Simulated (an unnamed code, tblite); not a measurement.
# The cluster W₂F₄: spin-state energies by level

Is the singlet the ground state of the cluster W₂F₄? Other spin states are computed and compared level by level.

Computed with the unnamed code, Gaussian basis. Level: as each input shows.

Levels to be run: triplet, relaxed (GFN1-xTB, GFN2-xTB, PBE0-D4/def2-TZVP, PBE-D4/def2-TZVP, r2SCAN-D4/def2-TZVP, r2SCANh-D4/def2-TZVP, B2PLYP/def2-TZVP, LC-ωPBE(0.10)/def2-SVP, LC-ωPBE(0.15)/def2-SVP, LC-ωPBE(0.20)/def2-SVP, LC-ωPBE(0.30)/def2-SVP, CCSD(T)/def2-SVP, MP2/def2-TZVP); quintet, relaxed (GFN1-xTB, GFN2-xTB, PBE0-D4/def2-TZVP, PBE-D4/def2-TZVP, r2SCAN-D4/def2-TZVP, r2SCANh-D4/def2-TZVP, B2PLYP/def2-TZVP, LC-ωPBE(0.10)/def2-SVP, LC-ωPBE(0.15)/def2-SVP, LC-ωPBE(0.20)/def2-SVP, LC-ωPBE(0.30)/def2-SVP, CCSD(T)/def2-SVP, MP2/def2-TZVP); broken-symmetry singlet, at the geometry of the singlet (PBE0-D4/def2-TZVP, PBE-D4/def2-TZVP, r2SCAN-D4/def2-TZVP); the singlet's energies come from earlier runs.

2 further runs of the same task are left out: 2 set aside as unsound or not needed.

## (1) The relaxed structure

The geometry is that of the singlet, from an earlier relaxation (r2SCAN-D4/def2-SVP). At that level it is the lowest of the isomers that a small search found.

6 atoms, charge 0, spin multiplicity 1.

Atoms are counted from 1 here; the program's logs count them from 0.

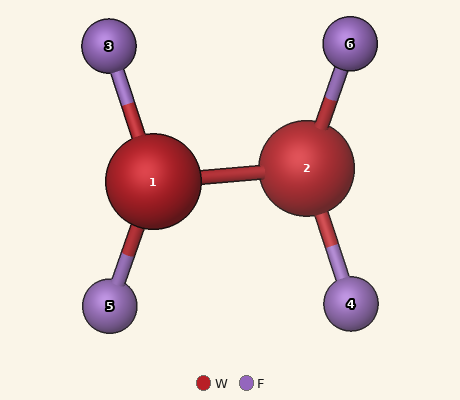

The structure; tungsten red, fluorine purple; atoms are numbered from 1 in the order of the file.

W takes a core potential in the def2 sets. No spin-orbit coupling is included.

## (2) Relaxing the triplet

Contents of in.yaml:

```yaml
crystal:
  periodic: [false, false, false]
  atoms:
    - {symbol: W, position_ang: [0.577223, 0.881846, 0.301373]}
    - {symbol: W, position_ang: [-0.577158, -0.882804, -0.301483]}
    - {symbol: F, position_ang: [0.774447, 0.610898, 2.157857]}
    - {symbol: F, position_ang: [-0.774358, -0.610508, -2.157904]}
    - {symbol: F, position_ang: [1.710605, 1.140247, -1.184399]}
    - {symbol: F, position_ang: [-1.710758, -1.139668, 1.184556]}
basis:
  gaussian: {orbitals: def2-SVP}
magnetization: {spin_polarized: true, initial_magnetization: 2}
hamiltonian: {xc: r2scan, dispersion: d4}
scf: {lower_state_search: "off"}
output: {orbitals: {seedname: orbitals}}
relax: {f_tol: 0.02, max_steps: 100}
```

Command:

```
$ dft run in.yaml --threads 2 --pin off --events-out ev --progress --plain --max-ram 32768MiB --backend cpu
```

Output:

```text
Functional definition: r2SCAN
  name "r2SCAN"
  cite "Furness, Kaplan, Ning, Perdew & Sun, J. Phys. Chem. Lett. 11, 8208 (2020) doi:10.1021/acs.jpclett.0c02405"
  cite "Furness, Kaplan, Ning, Perdew & Sun, J. Phys. Chem. Lett. 11, 9248 (2020) doi:10.1021/acs.jpclett.0c03077"
  parent r2scan
  parameter k0 = 0.174
  parameter k1 = 0.065
  parameter a1 = 4.9479
  exchange = r2scan_x(k0 = k0, k1 = k1, a1 = a1)
  correlation = r2scan_c
these checks for a lower state are left out or cut short: stability, starts, cluster_reference, orbital_swaps, neighbouring_geometries, increment
1206 factors; their error is unknown
mean field evaluation 1: about -14503.2764 eV, gradient 4.4e1 eV
mean field evaluation 2: about -14462.0842 eV, gradient 1.2e2 eV
mean field evaluation 4: about -14510.6473 eV, gradient 6.8e0 eV
mean field evaluation 8: about -14510.8685 eV, gradient 1.2e-1 eV
mean field evaluation 16: about -14510.8006 eV, gradient 1.6e-3 eV
mean field -14510.80058296 eV, -533.2620856500 hartree, gradient 9.4e-6 eV, S^2 2.004238; 0 other end points of the search recorded, 0 dependent functions left out
the calculation of the forces begins
reference -14510.80062119 eV, -533.2620870547 hartree; 33, 31 occupied and 87, 89 virtual orbitals, 1206 factors
relax step   1: F+E_penalty+E_count = -14510.83682394 eV  Δ(F+E_penalty+E_count) = +0.000e0 eV  max|allowed force component| = 3.196e0 eV/Å  Δτ_max = 0.0000 Å  (23 SCF iters, accepted)
these checks for a lower state are left out or cut short: stability, starts, cluster_reference, orbital_swaps, neighbouring_geometries, increment
1206 factors; their error is unknown
mean field evaluation 32: about -14510.7683 eV, gradient 3.2e-3 eV
mean field -14510.76830581 eV, -533.2608994864 hartree, gradient 2.2e-6 eV, S^2 2.004393; 0 other end points of the search recorded, 0 dependent functions left out
the calculation of the forces begins
reference -14510.76834414 eV, -533.2609008951 hartree; 33, 31 occupied and 87, 89 virtual orbitals, 1206 factors
relax step   2: F+E_penalty+E_count = -14510.80441298 eV  Δ(F+E_penalty+E_count) = +3.241e-2 eV  max|allowed force component| = 2.861e0 eV/Å  Δτ_max = 0.1111 Å  (38 SCF iters, rejected (line search))
these checks for a lower state are left out or cut short: stability, starts, cluster_reference, orbital_swaps, neighbouring_geometries, increment
1206 factors; their error is unknown
mean field -14510.97746232 eV, -533.2685858466 hartree, gradient 3.0e-6 eV, S^2 2.004411; 0 other end points of the search recorded, 0 dependent functions left out
the calculation of the forces begins
reference -14510.97750088 eV, -533.2685872635 hartree; 33, 31 occupied and 87, 89 virtual orbitals, 1206 factors
relax step   3: F+E_penalty+E_count = -14511.01353068 eV  Δ(F+E_penalty+E_count) = -1.767e-1 eV  max|allowed force component| = 1.235e-1 eV/Å  Δτ_max = 0.0485 Å  (29 SCF iters, accepted)
these checks for a lower state are left out or cut short: stability, starts, cluster_reference, orbital_swaps, neighbouring_geometries, increment
1206 factors; their error is unknown
mean field -14510.98027604 eV, -533.2686892488 hartree, gradient 2.7e-6 eV, S^2 2.004462; 0 other end points of the search recorded, 0 dependent functions left out
the calculation of the forces begins
reference -14510.98031470 eV, -533.2686906693 hartree; 33, 31 occupied and 87, 89 virtual orbitals, 1206 factors
relax step   4: F+E_penalty+E_count = -14511.01630102 eV  Δ(F+E_penalty+E_count) = -2.770e-3 eV  max|allowed force component| = 3.746e-2 eV/Å  Δτ_max = 0.0160 Å  (25 SCF iters, accepted)
these checks for a lower state are left out or cut short: stability, starts, cluster_reference, orbital_swaps, neighbouring_geometries, increment
1206 factors; their error is unknown
mean field -14510.97942728 eV, -533.2686580574 hartree, gradient 1.7e-6 eV, S^2 2.004278; 0 other end points of the search recorded, 0 dependent functions left out
the calculation of the forces begins
reference -14510.97946583 eV, -533.2686594742 hartree; 33, 31 occupied and 87, 89 virtual orbitals, 1206 factors
relax step   5: F+E_penalty+E_count = -14511.01549558 eV  Δ(F+E_penalty+E_count) = +8.054e-4 eV  max|allowed force component| = 1.042e-1 eV/Å  Δτ_max = 0.0265 Å  (31 SCF iters, rejected (line search))
these checks for a lower state are left out or cut short: stability, starts, cluster_reference, orbital_swaps, neighbouring_geometries, increment
1206 factors; their error is unknown
mean field evaluation 64: about -14510.9817 eV, gradient 2.9e-4 eV
mean field -14510.98165652 eV, -533.2687399806 hartree, gradient 3.2e-6 eV, S^2 2.004421; 0 other end points of the search recorded, 0 dependent functions left out
the calculation of the forces begins
reference -14510.98169519 eV, -533.2687414017 hartree; 33, 31 occupied and 87, 89 virtual orbitals, 1206 factors
relax step   6: F+E_penalty+E_count = -14511.01767659 eV  Δ(F+E_penalty+E_count) = -1.376e-3 eV  max|allowed force component| = 1.408e-2 eV/Å  Δτ_max = 0.0129 Å  (24 SCF iters, accepted)
these checks for a lower state are left out or cut short: stability, starts, cluster_reference, orbital_swaps, neighbouring_geometries, increment
1206 factors; their error is unknown
mean field -14510.98203650 eV, -533.2687539445 hartree, gradient 2.4e-6 eV, S^2 2.004428; 0 other end points of the search recorded, 0 dependent functions left out
the calculation of the forces begins
reference -14510.98207517 eV, -533.2687553656 hartree; 33, 31 occupied and 87, 89 virtual orbitals, 1206 factors
relax step   7: F+E_penalty+E_count = -14511.01805576 eV  Δ(F+E_penalty+E_count) = -3.792e-4 eV  max|allowed force component| = 1.708e-2 eV/Å  Δτ_max = 0.0197 Å  (35 SCF iters, accepted)
these checks for a lower state are left out or cut short: stability, starts, cluster_reference, orbital_swaps, neighbouring_geometries, increment
1206 factors; their error is unknown
mean field -14510.98327322 eV, -533.2687993933 hartree, gradient 2.1e-6 eV, S^2 2.004438; 0 other end points of the search recorded, 0 dependent functions left out
the calculation of the forces begins
reference -14510.98331190 eV, -533.2688008147 hartree; 33, 31 occupied and 87, 89 virtual orbitals, 1206 factors
relax step   8: F+E_penalty+E_count = -14511.01928708 eV  Δ(F+E_penalty+E_count) = -1.231e-3 eV  max|allowed force component| = 1.884e-2 eV/Å  Δτ_max = 0.0229 Å  (33 SCF iters, accepted)
these checks for a lower state are left out or cut short: stability, starts, cluster_reference, orbital_swaps, neighbouring_geometries, increment
1206 factors; their error is unknown
mean field -14510.98483693 eV, -533.2688568584 hartree, gradient 2.7e-6 eV, S^2 2.004465; 0 other end points of the search recorded, 0 dependent functions left out
the calculation of the forces begins
reference -14510.98487561 eV, -533.2688582800 hartree; 33, 31 occupied and 87, 89 virtual orbitals, 1206 factors
relax step   9: F+E_penalty+E_count = -14511.02085152 eV  Δ(F+E_penalty+E_count) = -1.564e-3 eV  max|allowed force component| = 2.235e-2 eV/Å  Δτ_max = 0.0171 Å  (28 SCF iters, accepted)
these checks for a lower state are left out or cut short: stability, starts, cluster_reference, orbital_swaps, neighbouring_geometries, increment
1206 factors; their error is unknown
mean field evaluation 96: about -14510.9945 eV, gradient 7.9e-3 eV
mean field -14510.99449751 eV, -533.2692118781 hartree, gradient 5.0e-6 eV, S^2 2.004608; 0 other end points of the search recorded, 0 dependent functions left out
the calculation of the forces begins
reference -14510.99453621 eV, -533.2692133004 hartree; 33, 31 occupied and 87, 89 virtual orbitals, 1206 factors
relax step  10: F+E_penalty+E_count = -14511.03050445 eV  Δ(F+E_penalty+E_count) = -9.653e-3 eV  max|allowed force component| = 4.814e-2 eV/Å  Δτ_max = 0.0602 Å  (30 SCF iters, accepted)
these checks for a lower state are left out or cut short: stability, starts, cluster_reference, orbital_swaps, neighbouring_geometries, increment
1206 factors; their error is unknown
mean field -14511.02881606 eV, -533.2704730615 hartree, gradient 2.8e-6 eV, S^2 2.005065; 0 other end points of the search recorded, 0 dependent functions left out
the calculation of the forces begins
reference -14511.02885481 eV, -533.2704744856 hartree; 33, 31 occupied and 87, 89 virtual orbitals, 1206 factors
relax step  11: F+E_penalty+E_count = -14511.06476858 eV  Δ(F+E_penalty+E_count) = -3.426e-2 eV  max|allowed force component| = 2.578e-1 eV/Å  Δτ_max = 0.1215 Å  (36 SCF iters, accepted)
these checks for a lower state are left out or cut short: stability, starts, cluster_reference, orbital_swaps, neighbouring_geometries, increment
1206 factors; their error is unknown
mean field -14511.07065466 eV, -533.2720106019 hartree, gradient 7.8e-6 eV, S^2 2.005358; 0 other end points of the search recorded, 0 dependent functions left out
the calculation of the forces begins
reference -14511.07069341 eV, -533.2720120258 hartree; 33, 31 occupied and 87, 89 virtual orbitals, 1206 factors
relax step  12: F+E_penalty+E_count = -14511.10665522 eV  Δ(F+E_penalty+E_count) = -4.189e-2 eV  max|allowed force component| = 1.539e-1 eV/Å  Δτ_max = 0.0897 Å  (31 SCF iters, accepted)
these checks for a lower state are left out or cut short: stability, starts, cluster_reference, orbital_swaps, neighbouring_geometries, increment
1206 factors; their error is unknown
mean field evaluation 128: about -14511.1658 eV, gradient 2.0e-6 eV
mean field -14511.16576641 eV, -533.2755058941 hartree, gradient 2.8e-6 eV, S^2 2.005755; 0 other end points of the search recorded, 0 dependent functions left out
the calculation of the forces begins
reference -14511.16580532 eV, -533.2755073240 hartree; 33, 31 occupied and 87, 89 virtual orbitals, 1206 factors
relax step  13: F+E_penalty+E_count = -14511.20164526 eV  Δ(F+E_penalty+E_count) = -9.499e-2 eV  max|allowed force component| = 4.836e-1 eV/Å  Δτ_max = 0.1941 Å  (38 SCF iters, accepted)
these checks for a lower state are left out or cut short: stability, starts, cluster_reference, orbital_swaps, neighbouring_geometries, increment
1206 factors; their error is unknown
mean field -14511.27100020 eV, -533.2793731645 hartree, gradient 9.7e-6 eV, S^2 2.005875; 0 other end points of the search recorded, 0 dependent functions left out
the calculation of the forces begins
reference -14511.27103944 eV, -533.2793746067 hartree; 33, 31 occupied and 87, 89 virtual orbitals, 1206 factors
relax step  14: F+E_penalty+E_count = -14511.30674737 eV  Δ(F+E_penalty+E_count) = -1.051e-1 eV  max|allowed force component| = 7.658e-1 eV/Å  Δτ_max = 0.1907 Å  (37 SCF iters, accepted)
these checks for a lower state are left out or cut short: stability, starts, cluster_reference, orbital_swaps, neighbouring_geometries, increment
1206 factors; their error is unknown
mean field -14511.36953903 eV, -533.2829943998 hartree, gradient 5.1e-6 eV, S^2 2.005653; 0 other end points of the search recorded, 0 dependent functions left out
the calculation of the forces begins
reference -14511.36957846 eV, -533.2829958487 hartree; 33, 31 occupied and 87, 89 virtual orbitals, 1206 factors
relax step  15: F+E_penalty+E_count = -14511.40533503 eV  Δ(F+E_penalty+E_count) = -9.859e-2 eV  max|allowed force component| = 4.565e-1 eV/Å  Δτ_max = 0.1950 Å  (31 SCF iters, accepted)
these checks for a lower state are left out or cut short: stability, starts, cluster_reference, orbital_swaps, neighbouring_geometries, increment
1206 factors; their error is unknown
mean field -14511.43544871 eV, -533.2854165357 hartree, gradient 2.3e-6 eV, S^2 2.005740; 0 other end points of the search recorded, 0 dependent functions left out
the calculation of the forces begins
reference -14511.43548880 eV, -533.2854180092 hartree; 33, 31 occupied and 87, 89 virtual orbitals, 1206 factors
relax step  16: F+E_penalty+E_count = -14511.47088767 eV  Δ(F+E_penalty+E_count) = -6.555e-2 eV  max|allowed force component| = 6.068e-1 eV/Å  Δτ_max = 0.1951 Å  (41 SCF iters, accepted)
these checks for a lower state are left out or cut short: stability, starts, cluster_reference, orbital_swaps, neighbouring_geometries, increment
1206 factors; their error is unknown
mean field evaluation 160: about -14511.5736 eV, gradient 6.2e-2 eV
mean field -14511.49959050 eV, -533.2877737031 hartree, gradient 1.5e-6 eV, S^2 2.005491; 0 other end points of the search recorded, 0 dependent functions left out
the calculation of the forces begins
reference -14511.49963068 eV, -533.2877751796 hartree; 33, 31 occupied and 87, 89 virtual orbitals, 1206 factors
relax step  17: F+E_penalty+E_count = -14511.53509539 eV  Δ(F+E_penalty+E_count) = -6.421e-2 eV  max|allowed force component| = 4.758e-1 eV/Å  Δτ_max = 0.1934 Å  (36 SCF iters, accepted)
these checks for a lower state are left out or cut short: stability, starts, cluster_reference, orbital_swaps, neighbouring_geometries, increment
1206 factors; their error is unknown
mean field -14511.53291189 eV, -533.2889982417 hartree, gradient 2.2e-6 eV, S^2 2.005510; 0 other end points of the search recorded, 0 dependent functions left out
the calculation of the forces begins
reference -14511.53295206 eV, -533.2889997178 hartree; 33, 31 occupied and 87, 89 virtual orbitals, 1206 factors
relax step  18: F+E_penalty+E_count = -14511.56853300 eV  Δ(F+E_penalty+E_count) = -3.344e-2 eV  max|allowed force component| = 9.493e-2 eV/Å  Δτ_max = 0.1992 Å  (37 SCF iters, accepted)
these checks for a lower state are left out or cut short: stability, starts, cluster_reference, orbital_swaps, neighbouring_geometries, increment
1206 factors; their error is unknown
mean field -14511.53277621 eV, -533.2889932556 hartree, gradient 1.9e-6 eV, S^2 2.005526; 0 other end points of the search recorded, 0 dependent functions left out
the calculation of the forces begins
reference -14511.53281671 eV, -533.2889947440 hartree; 33, 31 occupied and 87, 89 virtual orbitals, 1206 factors
relax step  19: F+E_penalty+E_count = -14511.56816685 eV  Δ(F+E_penalty+E_count) = +3.661e-4 eV  max|allowed force component| = 1.086e-1 eV/Å  Δτ_max = 0.1088 Å  (32 SCF iters, rejected (line search))
these checks for a lower state are left out or cut short: stability, starts, cluster_reference, orbital_swaps, neighbouring_geometries, increment
1206 factors; their error is unknown
mean field evaluation 192: about -14511.5362 eV, gradient 1.9e-5 eV
mean field -14511.53622037 eV, -533.2891198260 hartree, gradient 1.1e-6 eV, S^2 2.005500; 0 other end points of the search recorded, 0 dependent functions left out
the calculation of the forces begins
reference -14511.53626066 eV, -533.2891213068 hartree; 33, 31 occupied and 87, 89 virtual orbitals, 1206 factors
relax step  20: F+E_penalty+E_count = -14511.57175502 eV  Δ(F+E_penalty+E_count) = -3.222e-3 eV  max|allowed force component| = 2.191e-2 eV/Å  Δτ_max = 0.0524 Å  (31 SCF iters, accepted)
these checks for a lower state are left out or cut short: stability, starts, cluster_reference, orbital_swaps, neighbouring_geometries, increment
1206 factors; their error is unknown
mean field -14511.53754171 eV, -533.2891683846 hartree, gradient 1.8e-6 eV, S^2 2.005481; 0 other end points of the search recorded, 0 dependent functions left out
the calculation of the forces begins
reference -14511.53758197 eV, -533.2891698641 hartree; 33, 31 occupied and 87, 89 virtual orbitals, 1206 factors
relax step  21: F+E_penalty+E_count = -14511.57310244 eV  Δ(F+E_penalty+E_count) = -1.347e-3 eV  max|allowed force component| = 3.964e-2 eV/Å  Δτ_max = 0.0482 Å  (31 SCF iters, accepted)
these checks for a lower state are left out or cut short: stability, starts, cluster_reference, orbital_swaps, neighbouring_geometries, increment
1206 factors; their error is unknown
mean field -14511.53775663 eV, -533.2891762827 hartree, gradient 3.1e-6 eV, S^2 2.005462; 0 other end points of the search recorded, 0 dependent functions left out
the calculation of the forces begins
reference -14511.53779689 eV, -533.2891777620 hartree; 33, 31 occupied and 87, 89 virtual orbitals, 1206 factors
relax step  22: F+E_penalty+E_count = -14511.57332499 eV  Δ(F+E_penalty+E_count) = -2.226e-4 eV  max|allowed force component| = 8.830e-3 eV/Å  Δτ_max = 0.0191 Å  (27 SCF iters, accepted)
Total energy: -14511.57336525 eV, -533.2904848752 hartree
Atom 0 at     0.727215     0.795460     0.453808 Å, force    -0.004258    -0.008580    -0.003141 eV/Å
Atom 1 at    -0.790225    -0.831099    -0.228874 Å, force     0.004576     0.008830     0.002181 eV/Å
Atom 2 at     1.782781    -0.032015     1.764588 Å, force    -0.002367     0.004463    -0.005798 eV/Å
Atom 3 at     0.100467    -1.695005    -1.634635 Å, force    -0.003894     0.002660     0.005686 eV/Å
Atom 4 at     0.607423     2.095192    -0.892367 Å, force     0.000660    -0.004545     0.005877 eV/Å
Atom 5 at    -2.427661    -0.332520     0.537480 Å, force     0.005282    -0.002828    -0.004804 eV/Å
Dipole moment:    -0.038924    -0.022013     0.138942 e Å
Checks for a lower state left out: stability, starts, cluster_reference, orbital_swaps, neighbouring_geometries, increment
```

Run time: 2.3 min. Hardware: 2 threads of AMD EPYC 7R13, shared host.

Step by step: (the energy doesn't fall at every step)

| step | energy from step 1 (eV) | largest force component (eV/Å) |
| --- | --- | --- |
| 1 | 0.0000 | 3.1965 |
| 2 | 0.0324 | 2.8609 |
| 3 | -0.1767 | 0.1235 |
| 4 | -0.1795 | 0.0375 |
| 5 | -0.1787 | 0.1042 |
| 6 | -0.1809 | 0.0141 |
| 7 | -0.1812 | 0.0171 |
| 8 | -0.1825 | 0.0188 |
| 9 | -0.1840 | 0.0223 |
| 10 | -0.1937 | 0.0481 |
| 11 | -0.2279 | 0.2578 |
| 12 | -0.2698 | 0.1539 |
| 13 | -0.3648 | 0.4836 |
| 14 | -0.4699 | 0.7658 |
| 15 | -0.5685 | 0.4565 |
| 16 | -0.6341 | 0.6068 |
| 17 | -0.6983 | 0.4758 |
| 18 | -0.7317 | 0.0949 |
| 19 | -0.7313 | 0.1086 |
| 20 | -0.7349 | 0.0219 |
| 21 | -0.7363 | 0.0396 |
| 22 | -0.7365 | 0.0088 |

The force was under the threshold of 0.02 eV/Å already at step 6, but the program went on to step 22.

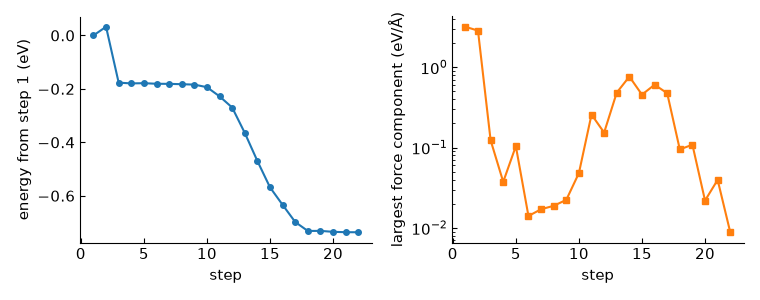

Energy and largest force along the relaxation.

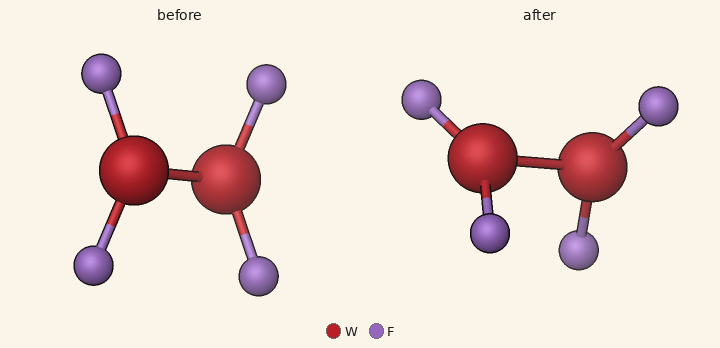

Before and after, at one scale.

Close pairs (by a distance rule), those that changed most:

| bond | before (Å) | after (Å) | change (Å) |
| --- | --- | --- | --- |
| W1–W2 | 2.193 | 2.327 | +0.134 |
| W2–F4 | 1.887 | 1.875 | -0.012 |
| W1–F5 | 1.886 | 1.875 | -0.011 |
| W2–F6 | 1.887 | 1.875 | -0.011 |
| W1–F3 | 1.886 | 1.875 | -0.011 |

## (3) Triplet, first pass, PBE-D4/def2-SVP

start.molden holds the orbitals of an earlier run on this state, given as this run's starting guess.

Contents of in.yaml:

```yaml
crystal:
  periodic: [false, false, false]
  atoms:
    - {symbol: W, position_ang: [0.727215, 0.795460, 0.453808]}
    - {symbol: W, position_ang: [-0.790225, -0.831099, -0.228874]}
    - {symbol: F, position_ang: [1.782781, -0.032015, 1.764588]}
    - {symbol: F, position_ang: [0.100467, -1.695005, -1.634635]}
    - {symbol: F, position_ang: [0.607423, 2.095192, -0.892367]}
    - {symbol: F, position_ang: [-2.427661, -0.332520, 0.537480]}
basis:
  gaussian: {orbitals: def2-SVP, initial_orbitals: start.molden}
magnetization: {spin_polarized: true, initial_magnetization: 2}
hamiltonian: {xc: pbe, dispersion: d4}
output: {orbitals: {seedname: orbitals}}
```

The command is unchanged.

Output (excerpt; [...] marks lines left out):

```text
Functional definition: PBE
  name "PBE"
  cite "Perdew, Burke & Ernzerhof, Phys. Rev. Lett. 77, 3865 (1996) doi:10.1103/PhysRevLett.77.3865"
  parent pbe
[...]
1206 factors; their error is unknown
[...]
mean field -14506.50637392 eV, -533.1042763783 hartree, gradient 9.4e-6 eV, S^2 2.005299; 5 other end points of the search recorded, 0 dependent functions left out
reference -14506.50644060 eV, -533.1042788289 hartree; 33, 31 occupied and 87, 89 virtual orbitals, 1206 factors
Total energy: -14506.67197064 eV, -533.1103619454 hartree
```

Run time: 7.5 s. Hardware: 2 threads of AMD EPYC 7R13, shared host.

HOMO -5.82 eV, LUMO -4.55 eV (over both spins); ⟨S²⟩ 2.005 (pure: 2.00).

## (4) Triplet, GFN1-xTB

Tight binding, by tblite at 300 K electronic temperature and without a spin-polarisation term:

```python
tblite.interface.Calculator('GFN1-xTB', numbers, positions, charge=0, uhf=2).singlepoint()
```

Energy -683.8608 eV.

(Part 1 of 4 ends here.)
